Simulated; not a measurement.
Run report: B4H4S (charge −1), single-point calculation

B4H4S (closo-1-SB4 (no H on S)), charge −1, multiplicity 2, computed with UKS LC-wPBE with omega 0.1 1/bohr/def2-TZVP.

The geometry comes from this level: PBE0-D4/def2-SVP.

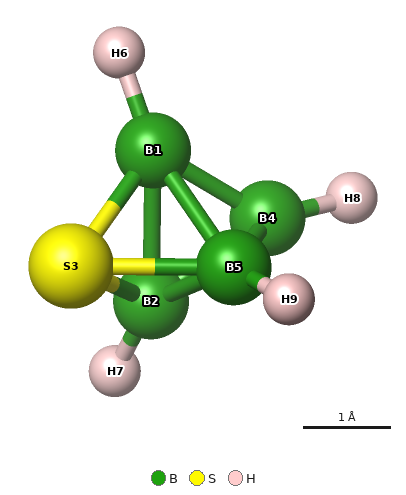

Figure 1. The structure (ball-and-stick view, seen at a tilt; atoms are numbered from 1 in the order of the input). Bond lengths as drawn: B–B 1.65 to 1.87 Å, B–H 1.19 to 1.20 Å and B–S 1.88 Å.

**Input file**
```yaml
crystal:
  periodic: [false, false, false]
  atoms:
    - {symbol: B, position_ang: [0.253264, 0.804068, 0.705042]}
    - {symbol: B, position_ang: [0.806485, -0.706935, -0.239931]}
    - {symbol: S, position_ang: [1.056389, 0.999827, -0.980282]}
    - {symbol: B, position_ang: [-0.624702, -0.591254, 0.579697]}
    - {symbol: B, position_ang: [-0.667913, 0.273696, -0.828669]}
    - {symbol: H, position_ang: [0.432413, 1.600058, 1.582232]}
    - {symbol: H, position_ang: [1.599700, -1.588117, -0.411651]}
    - {symbol: H, position_ang: [-1.344310, -1.272301, 1.247367]}
    - {symbol: H, position_ang: [-1.511316, 0.480957, -1.653816]}
basis:
  gaussian: {orbitals: def2-TZVP, initial_orbitals: start.molden}
total_charge: -1
magnetization: {spin_polarized: true, initial_magnetization: 1}
hamiltonian: {xc: {name: LC-wPBE, parameters: {omega: 0.1/bohr}}}
scf: {omitted_lower_state_checks: [starts]}
output: {orbitals: {seedname: orbitals}}
```

Run on 4 threads of Intel Xeon @ 2.50GHz, 180 GiB of memory available, shared host.

Launch command:
```bash
dft run in.yaml --threads 4 --pin off --events-out ev --progress --plain --max-ram 3916MiB
```

**Log**
```
Functional definition: LC-wPBE
  name "LC-wPBE"
  cite "Vydrov & Scuseria, J. Chem. Phys. 125, 234109 (2006) doi:10.1063/1.2409292"
  cite "Heyd & Scuseria, J. Chem. Phys. 120, 7274 (2004) doi:10.1063/1.1668634"
  cite "Ernzerhof & Perdew, J. Chem. Phys. 109, 3313 (1998) doi:10.1063/1.476928"
  cite "Perdew, Burke & Ernzerhof, Phys. Rev. Lett. 77, 3865 (1996) doi:10.1103/PhysRevLett.77.3865"
  parent pbe
  parameter omega = 0.4/bohr
  exchange = pbe_x_sr(omega) + exact_x_lr(omega)
  correlation = pbe_c
  with omega = 0.1/bohr from the input
these checks for a lower state are left out or cut short: starts
1113 factors; their error is unknown
84 factors; integrals over basis functions are off by at most 2.2e-7 eV
mean field evaluation 1: about -13599.0560 eV, gradient 7.8e0 eV
mean field evaluation 2: about -13599.1814 eV, gradient 1.7e-1 eV
mean field evaluation 4: about -13599.1654 eV, gradient 2.5e-3 eV
mean field evaluation 8: about -13599.1654 eV, gradient 1.6e-5 eV
mean field -13599.16536167 eV, -499.7601091959 hartree, gradient 6.5e-6 eV, S^2 0.753014; 0 other end points of the search recorded, 0 dependent functions left out
reference -13599.16536183 eV, -499.7601092021 hartree; 21, 20 occupied and 164, 165 virtual orbitals, 1113 factors
Total energy: -13599.16536183 eV, -499.7601092021 hartree
Checks for a lower state left out: starts
```

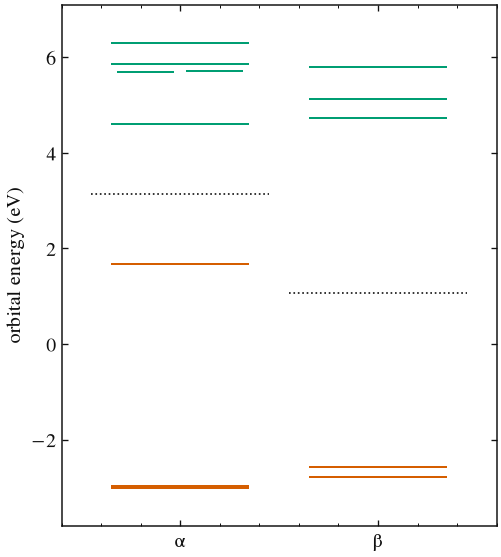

Figure 2. Orbital energies near the frontier for α and β spins; the dotted line parts filled from empty levels, and levels within 0.02 eV of each other stand side by side. α: highest filled 1.68 eV, lowest empty 4.61 eV, 2.93 eV apart; β: highest filled −2.58 eV, lowest empty 4.74 eV, 7.32 eV apart.

**Summary**

| quantity | value |
| --- | --- |
| outcome | converged |
| total energy | −13599.1654 eV |
| ⟨S²⟩ | 0.753 |
| SCF solution under orbital rotations | stable |
| HOMO (either spin) | 1.68 eV |
| LUMO (either spin) | 4.61 eV |
| wall time | 20 s (CPU time 62 s) |
| peak memory | 0.51 GiB |

**Remarks**

The highest filled orbital lies above zero: either the extra electron isn't bound at this level, or the self-interaction error of the functional lifts the level.
